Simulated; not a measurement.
## PbF2 (Pnma): the dielectric response by several routes

Aim: the electronic dielectric constant of PbF2 (Pnma) by perturbation theory and the RPA step of G0W0.

Calculated with an electronic-structure code; linear response on PBE, plane waves, PAW.

The database entry behind the starting cell differs from later determinations by our own check (about 0.2 % short), so it need not match the best structure at ambient conditions.

### Step 1. The starting structure

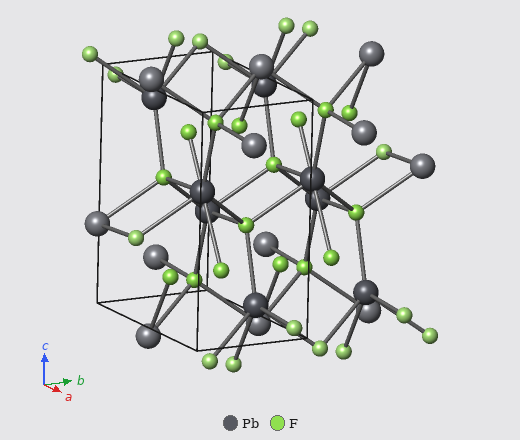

Start, viewed slightly off an axis; lead dark grey, fluorine green. 1×2×1 cells are drawn. Some periodic images of atoms are drawn too.

The cell and positions come from the Crystallography Open Database and are kept as given unless a step says otherwise. Spin-orbit coupling is left out unless a step names it. The default PAW set here is soft_2. Its files were made with PBE.

### Step 2. Response to a homogeneous field

ε∞ sets how strongly the crystal screens. Perturbation theory gives it with local fields and without a sum over empty bands.

This step: dielectric response by perturbation theory, PBE, plane waves, PAW.

input.yaml reads:

```yaml
crystal:
  lattice:
    - [6.42689, 0.0, 0.0]
    - [0.0, 3.89098, 0.0]
    - [0.0, 0.0, 7.63574]
  atoms:
    - { symbol: Pb, position: [0.756, 0.75, 0.103] }
    - { symbol: Pb, position: [0.244, 0.25, 0.897] }
    - { symbol: Pb, position: [0.744, 0.25, 0.603] }
    - { symbol: Pb, position: [0.256, 0.75, 0.397] }
    - { symbol: F, position: [0.142, 0.75, 0.085] }
    - { symbol: F, position: [0.858, 0.25, 0.915] }
    - { symbol: F, position: [0.358, 0.25, 0.585] }
    - { symbol: F, position: [0.642, 0.75, 0.415] }
    - { symbol: F, position: [0.551, 0.75, 0.814] }
    - { symbol: F, position: [0.449, 0.25, 0.186] }
    - { symbol: F, position: [0.949, 0.25, 0.314] }
    - { symbol: F, position: [0.051, 0.75, 0.686] }
kpoints:
  mp_grid: { grid: [4, 6, 4] }
hamiltonian:
  xc: pbe
scf:
  occupations: { method: fixed }
dielectric: {}
```

Launch:

```console
$ dft run input.yaml --threads 3 --pin off --max-ram 64512MiB --backend cuda --events-out ev --progress --plain --runs-dir out --devices 1 --max-vram 24GiB  # rebuilt from the run's record
```

Numbers of over 12 decimals in the logs are rounded to 6 here.

What it wrote:

```text
GPUs: using 1 of 1 available (devices: 1).
Engine: dft, x86_64-unknown-linux-gnu
Pseudopotentials: kind: paw
Pseudopotential: Pb, paw, valence charge 14, recommended cutoff 420 eV (normal), Pb.paw
Pseudopotential: F, paw, valence charge 7, recommended cutoff 420 eV (normal), F.paw
Functional definition: PBE
  parameter kappa = 0.804
  parameter beta = 0.066725
  exchange = pbe_x(kappa = kappa, mu = beta*pi^2/3)
  correlation = pbe_c(beta = beta)
device memory: the entry about to start is reckoned to put 6.8 GiB on a device that reports 68.7 GiB free (of which the cap on the GPU budget leaves the run 24.0 GiB)
GPU FFT provider: cuFFT
GPU libraries: cuBLAS 13.8.2, cuFFT 12.4.0, cuSOLVER 12.3.4
Crystal: 12 atoms, lattice volume = 190.946 Å³
Basis set: ecut = 420 eV, 3749 PW (Γ), exchange–correlation on 96×60×108 points (8 copies of the dense FFT grid, shifted against one another)
Bands: 68, of which v1, the nominal top of the filled ones, is band 56 counted from 1 (55 counted from 0)
Symmetry: 8 space group operations
k-points: 52 of 96 (irreducible under 1 space group operation, time reversal used)
Non-local potential: Pb, projectors of the file, l = 0: 2, l = 1: 2, l = 2: 2, l = 3: 2
Non-local potential: F, projectors of the file, l = 0: 2, l = 1: 2, l = 2: 1
PAW form: soft (Blöchl's): semilocal exchange-correlation on the pseudo side does not see the compensation charge
PAW one-centre angular grid: Pb, 590 points (default); XC on 64 Gauss nodes
PAW one-centre angular grid: F, 110 points (default); XC on 64 Gauss nodes
Initial density: superposition of atomic densities (neutral atoms: chi_scale 0, normalization atom), corrected by the library's trained network
Initial wavefunctions: pseudopotential atomic-orbital guess
GPU buffer pool allocated for 77760 grid points (all kernels)
GPU transforms: local potential and band sums: pruned to the plane-wave sphere, on 45×27×54
Functional: x = pbe(κ = 0.804, μ = 0.219515), c = pbe(β = 0.066725)
SCF iter   1: F=—  HF=-54098.146743 eV  |F-HF|=—  |Δ(HF+E_count)|=         —  Δρ=1.04e-3  dr2=9.46e-4  ethr=1.77e-3  ⟨swp⟩=4.9  Hψ=11453  notcnv=0  defer=495
preconditioner: auto → Resta (q_TF=auto, 2.496 Å⁻¹)  ε∞=4.1  [insulator: Δε(μ)=4.224 eV  Ē_g=16.026 eV  n_scr=44 (ndim 8)  ℏωp=28.4 eV  f_vac=0.024  ε∞_Penn≈4.1]
SCF iter   2: F=—  HF=-54098.150275 eV  |F-HF|=—  |Δ(HF+E_count)|=   3.53e-3  Δρ=6.13e-4  dr2=3.14e-4  ethr=8.45e-7  ⟨swp⟩=2.5  Hψ=7332  notcnv=0  defer=514
SCF iter   3: F=—  HF=-54098.150912 eV  |F-HF|=—  |Δ(HF+E_count)|=   6.37e-4  Δρ=2.77e-4  dr2=7.37e-5  ethr=2.80e-7  ⟨swp⟩=2.0  Hψ=6037  notcnv=0  defer=514
SCF iter   4: F=—  HF=-54098.150724 eV  |F-HF|=—  |Δ(HF+E_count)|=   1.89e-4  Δρ=7.56e-5  dr2=8.88e-6  ethr=6.58e-8  ⟨swp⟩=2.0  Hψ=4576  notcnv=0  defer=486
SCF iter   5: F=—  HF=-54098.151248 eV  |F-HF|=—  |Δ(HF+E_count)|=   5.24e-4  Δρ=1.88e-5  dr2=6.70e-7  ethr=7.93e-9  ⟨swp⟩=2.0  Hψ=4576  notcnv=0  defer=469
SCF iter   6: F=—  HF=-54098.151248 eV  |F-HF|=—  |Δ(HF+E_count)|=   5.47e-7  Δρ=2.38e-5  dr2=6.90e-7  ethr=5.98e-10  ⟨swp⟩=2.3  Hψ=5998  notcnv=0  defer=469
SCF iter   7: F=—  HF=-54098.151248 eV  |F-HF|=—  |Δ(HF+E_count)|=   1.40e-7  Δρ=2.70e-6  dr2=1.35e-8  ethr=5.98e-10  ⟨swp⟩=2.0  Hψ=5840  notcnv=0  defer=470
SCF iter   8: F=—  HF=-54098.151248 eV  |F-HF|=—  |Δ(HF+E_count)|=   9.64e-9  Δρ=7.60e-7  dr2=9.81e-10  ethr=1.21e-11  ⟨swp⟩=2.2  Hψ=5798  notcnv=0  defer=470
SCF iter   9: F=-54098.151248 eV  HF=-54098.151248 eV  |F-HF|=1.46e-11  |Δ(HF+E_count)|=  3.20e-10  Δρ=2.10e-7  dr2=9.51e-11  ethr=1.00e-12  ⟨swp⟩=9.2  Hψ=18045  notcnv=0
SCF 1 converged in 9 iterations: F = -54098.151248 eV  dr2 = 9.51e-11
  greatest PAW one-centre occupation: 0.983 electrons in one spin orbital (limit 2), on the Pb atom at site 1 (counted from 0), in its partial waves of l = 2
the response reads at least the filled bands of the reference SCF and the lowest empty band at each k-point, and that SCF's band table does not vouch for those bands. The notice of the band table in this run's record says why
device memory: the entry about to start is reckoned to put 0.1 GiB (of the 0.3 GiB reckoned in all, the device holds 0.2 GiB already) on a device that reports 66.9 GiB free (of which the cap on the GPU budget leaves the run 23.8 GiB)
device memory: the entry about to start is reckoned to put 3.3 GiB (of the 3.5 GiB reckoned in all, the device holds 0.2 GiB already) on a device that reports 66.9 GiB free (of which the cap on the GPU budget leaves the run 23.8 GiB)
DFPT response loops at Γ: preconditioner auto → Resta (q_TF=auto, 2.496 Å⁻¹)  ε∞=3.8 (no band partly filled); β = 1.00, the filter's whole step (`scf.mixing.beta` (0.50) is not read by the response loops at its default; to damp them type it under 1.00, their step now; it binds the ground state too); Broyden in place of MSR1
── the response to a field inside a basis, on 4×6×4 k-points: an SCF that follows is theirs, and a resumed run solves both again ──
device memory: the entry about to start is reckoned to put 0.5 GiB on a device that reports 68.4 GiB free (of which the cap on the GPU budget leaves the run 23.8 GiB)
GPU FFT provider: cuFFT
GPU libraries: cuBLAS 13.8.2, cuFFT 12.4.0, cuSOLVER 12.3.4
Bands: 57, of which v1, the nominal top of the filled ones, is band 56 counted from 1 (55 counted from 0)
k-points: 12 of 96
Initial density: handed on by an earlier stage of this run
Initial wavefunctions: pseudopotential atomic-orbital guess (no wavefunctions were taken with the density)
GPU buffer pool allocated for 77760 grid points (all kernels)
GPU transforms: band sums: pruned to the plane-wave sphere, on 45×27×54
Eigensolver: Dense (12 Hₖ)
SCF iter   1: F=—  HF=-54097.938604 eV  |F-HF|=—  |Δ(HF+E_count)|=         —  Δρ=7.17e-4  dr2=2.89e-4  ethr=1.00e-1
preconditioner: auto → Resta (q_TF=auto, 2.496 Å⁻¹)  ε∞=5.0  [insulator: Δε(μ)=4.496 eV  Ē_g=14.168 eV  n_scr=44 (ndim 8)  ℏωp=28.4 eV  f_vac=0.024  ε∞_Penn≈5.0]
SCF iter   2: F=—  HF=-54097.938733 eV  |F-HF|=—  |Δ(HF+E_count)|=   1.29e-4  Δρ=2.93e-4  dr2=6.27e-5  ethr=2.58e-7
SCF iter   3: F=—  HF=-54097.938784 eV  |F-HF|=—  |Δ(HF+E_count)|=   5.13e-5  Δρ=1.61e-4  dr2=1.66e-5  ethr=5.60e-8
SCF iter   4: F=—  HF=-54097.938806 eV  |F-HF|=—  |Δ(HF+E_count)|=   2.19e-5  Δρ=2.70e-5  dr2=9.62e-7  ethr=1.49e-8
SCF iter   5: F=—  HF=-54097.938807 eV  |F-HF|=—  |Δ(HF+E_count)|=   3.45e-7  Δρ=1.40e-5  dr2=2.33e-7  ethr=8.59e-10
SCF iter   6: F=-54097.938807 eV  HF=-54097.938807 eV  |F-HF|=3.42e-8  |Δ(HF+E_count)|=   2.53e-8  Δρ=3.23e-6  dr2=1.27e-8  ethr=2.08e-10
SCF 1 converged in 6 iterations: F = -54097.938807 eV  dr2 = 1.27e-8
  greatest PAW one-centre occupation: 0.983 electrons in one spin orbital (limit 2), on the Pb atom at site 2 (counted from 0), in its partial waves of l = 2
device memory: the entry about to start is reckoned to put 0.1 GiB (of the 0.1 GiB reckoned in all, the device holds 0.1 GiB already) on a device that reports 67.8 GiB free (of which the cap on the GPU budget leaves the run 23.7 GiB)
device memory: the entry about to start is reckoned to put 2.7 GiB on a device that reports 67.6 GiB free (of which the cap on the GPU budget leaves the run 23.6 GiB)
DFPT response loops at Γ: preconditioner auto → Resta (q_TF=auto, 2.496 Å⁻¹)  ε∞=3.7 (no band partly filled); β = 1.00, the filter's whole step (`scf.mixing.beta` (0.50) is not read by the response loops at its default; to damp them type it under 1.00, their step now; it binds the ground state too); Broyden in place of MSR1
SCF converged after 9 iterations
Free energy (F): -54098.151248 eV
Harris-Foulkes:  -54098.151248 eV  (|F-HF|=1.46e-11)
Internal energy: -54098.151248 eV  (E = F + TS)
E sigma→0 (E₀):  -54098.151248 eV
Fermi energy:    6.109792 eV
--- Per-component energies (eV) ---
  E_band       = -384.112508
  E_kinetic    = 2792.597976
  E_local      = -8182.784126  (includes V_loc(G=0)·N_el)
  E_nonlocal   = 1987.893814
  E_hartree    = 3102.808479
  E_xc         = -1526.580038
  E_vxc        = -1352.728753  (∫ρ·V_xc dr)
  E_paw        = -43207.202103  (= ΣΔE_a)
  E_vpaw       = -1834.724577  (= ΣTr[D̂ρ^β])
  E_aug_tail   = 0.016555  (compensation charges beyond the density's cutoff)
  E_ewald      = -9064.901806
  E_smearing   = -0.000000  (= −TS)
  E_closure    = -0.000000  (closes the sum)
  Σ components = -54098.151248   (vs F -54098.151248, Δ=0.00e0)
--- Band table (eV; the first three rows and the last of 52) ---
  k-point 0: bands = [... 52 lower, 4.6721, 5.6380, 5.7998, 6.1098, 10.4248, 11.1861, 12.0947, 12.1099, ... 8 higher]
  k-point 1: bands = [... 52 lower, 4.7211, 5.5661, 5.8341, 5.9835, 10.6050, 11.5069, 11.6741, 12.1897, ... 8 higher]
  k-point 2: bands = [... 52 lower, 5.1440, 5.1440, 5.8903, 5.8903, 11.0718, 11.0718, 12.2902, 12.2902, ... 8 higher]
  k-point 51: bands = [... 52 lower, 5.6327, 5.6327, 5.6327, 5.6327, 10.7036, 10.7036, 10.7036, 10.7036, ... 8 higher]
--- Dielectric response (ions clamped): 3 representative field directions + reference, inside a basis on a mesh of 96 k-points (Σ response iterations 15) ---
  ε∞ (high-frequency dielectric tensor):
        3.703262    -0.000000     0.000000
       -0.000000     3.742541     0.000000
        0.000000     0.000000     3.782606
  Born effective charges Z* (e; rows j = field, columns β = displacement):
    site 0:
         3.16774   -0.00000   -0.11754
        -0.00000    3.17872    0.00000
        -0.12298    0.00000    3.55842
    site 1:
         3.16774   -0.00000   -0.11754
        -0.00000    3.17872    0.00000
        -0.12298    0.00000    3.55842
    site 2:
         3.16774    0.00000    0.11754
         0.00000    3.17872    0.00000
         0.12298    0.00000    3.55842
    site 3:
         3.16774    0.00000    0.11754
         0.00000    3.17872    0.00000
         0.12298    0.00000    3.55842
    site 4:
        -1.58713    0.00000    0.08841
         0.00000   -1.53463   -0.00000
         0.10369   -0.00000   -1.83621
    site 5:
        -1.58713    0.00000    0.08841
         0.00000   -1.53463   -0.00000
         0.10369   -0.00000   -1.83621
    site 6:
        -1.58713   -0.00000   -0.08841
        -0.00000   -1.53463   -0.00000
        -0.10369   -0.00000   -1.83621
    site 7:
        -1.58713   -0.00000   -0.08841
        -0.00000   -1.53463   -0.00000
        -0.10369   -0.00000   -1.83621
    site 8:
        -1.58062    0.00000    0.02980
         0.00000   -1.64408   -0.00000
         0.03685   -0.00000   -1.72221
    site 9:
        -1.58062    0.00000    0.02980
         0.00000   -1.64408   -0.00000
         0.03685   -0.00000   -1.72221
    site 10:
        -1.58062    0.00000   -0.02980
        -0.00000   -1.64408   -0.00000
        -0.03685   -0.00000   -1.72221
    site 11:
        -1.58062    0.00000   -0.02980
        -0.00000   -1.64408   -0.00000
        -0.03685   -0.00000   -1.72221
  Z* charge neutrality: 9.169e-3 e pre-enforcement
  solved inside a basis spanned on kpoints, on 4×6×4 k-points, its susceptibility summed on 6×10×4: ε∞ is read to err by 1.1e-2, Z* by 1.7e-2 e (field_mesh: kpoints solves on kpoints); Z* is corrected for what the basis lacks
```

It took 36 s on 1 × NVIDIA H100 80GB HBM3 (shared by 3 runs) with 3 threads of AMD EPYC 7R13 (Zen 3), shared host; peak memory 3.9 GiB.

Reading the cycles: dr2 is the Hartree energy of the density residual (eV), the measure of convergence; HF is the Harris–Foulkes estimate of the energy, which meets the free energy F at convergence.

Numbers from this step:

* stated error of ε∞: 0.011

One over ε∞ averages 0.27, near the quarter of exact exchange in PBE0.

High-frequency dielectric tensor:

```
3.70 0.00 0.00
0.00 3.74 0.00
0.00 0.00 3.78
```

Born effective charge (e), principal values of the symmetric part by kind of site:

| atom | atoms with these values | low | middle | high | mean |
| --- | --- | --- | --- | --- | --- |
| Pb1 | 4 | 3.13 | 3.18 | 3.59 | 3.30 |
| F5 | 4 | -1.87 | -1.55 | -1.53 | -1.65 |
| F9 | 4 | -1.73 | -1.64 | -1.57 | -1.65 |

In full for F9:

```
-1.58  0.00  0.03
 0.00 -1.64  0.00
 0.04  0.00 -1.72
```

### Step 3. RPA screening from the G0W0 run

Now the one-shot GW correction: screening in the RPA, then the self-energy of the levels asked for.

This step: G0W0 on PBE, plane waves, PAW.

input.yaml: that of step 2 with these lines changed.

```diff
@@ -19,3 +19,3 @@
 kpoints:
-  mp_grid: { grid: [4, 6, 4] }
+  mp_grid: { grid: [2, 4, 2] }
 hamiltonian:
@@ -24,2 +24,7 @@
   occupations: { method: fixed }
-dielectric: {}
+gw:
+  n_empty_bands: 796
+  ecut_chi: 150.0
+  qp_bands: [v4, c4]
+  qp_kpoints: band_edges
+  screening: { model: contour_deformation }
```

What it wrote:

```text
GPUs: using 1 of 1 available (devices: 1).
[...]
GPU FFT provider: cuFFT
GPU libraries: cuBLAS 13.8.2, cuFFT 12.4.0, cuSOLVER 12.3.4
Crystal: 12 atoms, lattice volume = 190.946 Å³
Basis set: ecut = 420 eV, 3749 PW (Γ)
Bands: 68, of which v1, the nominal top of the filled ones, is band 56 counted from 1 (55 counted from 0)
Symmetry: 8 space group operations
[...]
k-points: 12 of 16
[...]
0    60     12.1099   -11.1365    -3.4425   -15.4046  0.8182    12.9425    12.9355  root
[...]
11    57     10.7036   -11.1269    -3.1064   -14.9652  0.8197    11.4403    11.4355  root
    11    58     10.7036   -11.1269    -3.1064   -14.9652  0.8197    11.4403    11.4355  root
    11    59     10.7036   -11.1269    -3.1064   -14.9652  0.8197    11.4403    11.4355  root
    11    60     10.7036   -11.1269    -3.1064   -14.9652  0.8197    11.4403    11.4355  root
[key lines of the parts left out:]
SCF converged after 7 iterations
Free energy (F): -54098.151069 eV
Fermi energy:    6.109558 eV
```

The job ended after 29 s (1 × NVIDIA H100 80GB HBM3 (shared by 3 runs) with 3 threads; peak memory 2.9 GiB; 49 s of CPU time).

Numbers from this step:

| Property | Result |
| --- | --- |
| bands summed | 852 |
| RPA ε∞ on this mesh (eigenvalues) | 3.522, 3.578, 3.604 |
| plane waves in the screening matrix | 789 |
| G0W0 gap on the mesh | 5.937 eV |
| k of the valence top | 0, 0, 0 |
| k of the conduction bottom | 0, -0.5, -0.5 |
| starting gap on the mesh | 4.228 eV |
| least direct G0W0 gap on the computed points | 6.057 eV |

The gap on the mesh goes from 4.23 eV to 5.94 eV, a correction of +1.71 eV. Between the two edge states, bare exchange in place of the xc potential would open the gap by 8.88 eV, and correlation takes back 7.17 eV.

Mean over the mesh in bins of 0.25 1/Å. Table of static inverse dielectric function, diagonal by length of q+G:

| length of q+G (Å⁻¹) | static inverse dielectric function, diagonal |
| --- | --- |
| 0.49 | 0.326 |
| 0.72 | 0.371 |
| 1.00 | 0.436 |
| 1.28 | 0.504 |
| 1.53 | 0.563 |
| 1.74 | 0.610 |
| 2.01 | 0.665 |
| 2.26 | 0.711 |
| 2.52 | 0.756 |
| 2.76 | 0.791 |
| 3.00 | 0.823 |
| 3.26 | 0.851 |
| 3.51 | 0.872 |
| 3.76 | 0.890 |
| 4.01 | 0.905 |
| 4.25 | 0.917 |
| 4.50 | 0.928 |
| 4.75 | 0.938 |
| 5.01 | 0.947 |
| 5.26 | 0.955 |
| 5.50 | 0.961 |
| 5.75 | 0.967 |
| 6.00 | 0.973 |
| 6.20 | 0.976 |

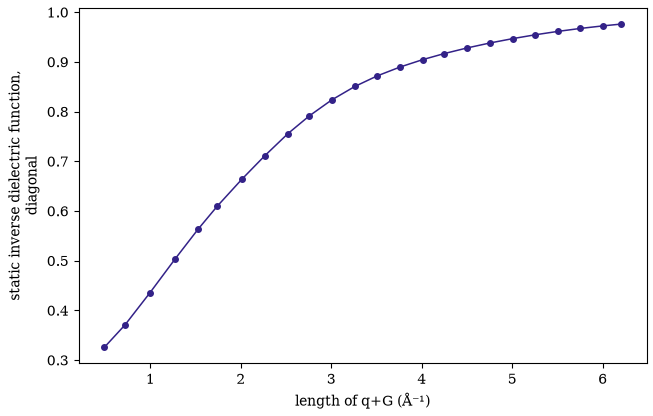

Static inverse dielectric function, diagonal against length of q+G.

### Step 4. The values together

Times are wall times on 1 × NVIDIA H100 80GB HBM3 (shared by 3 runs) with 3 threads of AMD EPYC 7R13 (Zen 3), shared host, good to a factor of about two.

| method | mesh | ε∞, low | middle | high | mean | time |
| --- | --- | --- | --- | --- | --- | --- |
| perturbation theory (local fields and xc kernel) | 4×6×4 (response on 96 points) | 3.70 | 3.74 | 3.78 | 3.74 | 36 s |
| RPA with local fields, on the GW mesh | 2×4×2 | 3.52 | 3.58 | 3.60 | 3.57 | 29 s |

### Step 5. Outcome

```
perturbation theory (local fields and xc kernel) : 3.70, 3.74, 3.78
RPA with local fields, on the GW mesh            : 3.52, 3.58, 3.60
```

**Reading.** Mean Born effective charge: Pb1 3.30, F5 -1.65, F9 -1.65 e. The RPA values on the 2×4×2 mesh average 0.95 times those of perturbation theory (means 3.57 and 3.74). Without the xc kernel RPA should lie a little lower, as the mean does. Ions are clamped, so the lattice part of the static constant is not in these numbers.

[Paths, hosts, dates, memory and timing lines, banners, echoed tables and standing remarks are left out of the program output.]

[Logs are printed without paths, hosts, clocks, repeated set-up lines and the standing remarks that a program may print on its own settings, such as how far it seeks lower states.]

[Runs of the session that timed out or met a known fault of the program may be left out.]

[Cells called generated may have been cut or substituted from an entry of the Crystallography Open Database or the Materials Project.]

[Hosts, paths, dates, database ids (printed as entryN), source tags and the programs' standing remarks are cut or masked in the printed files.]
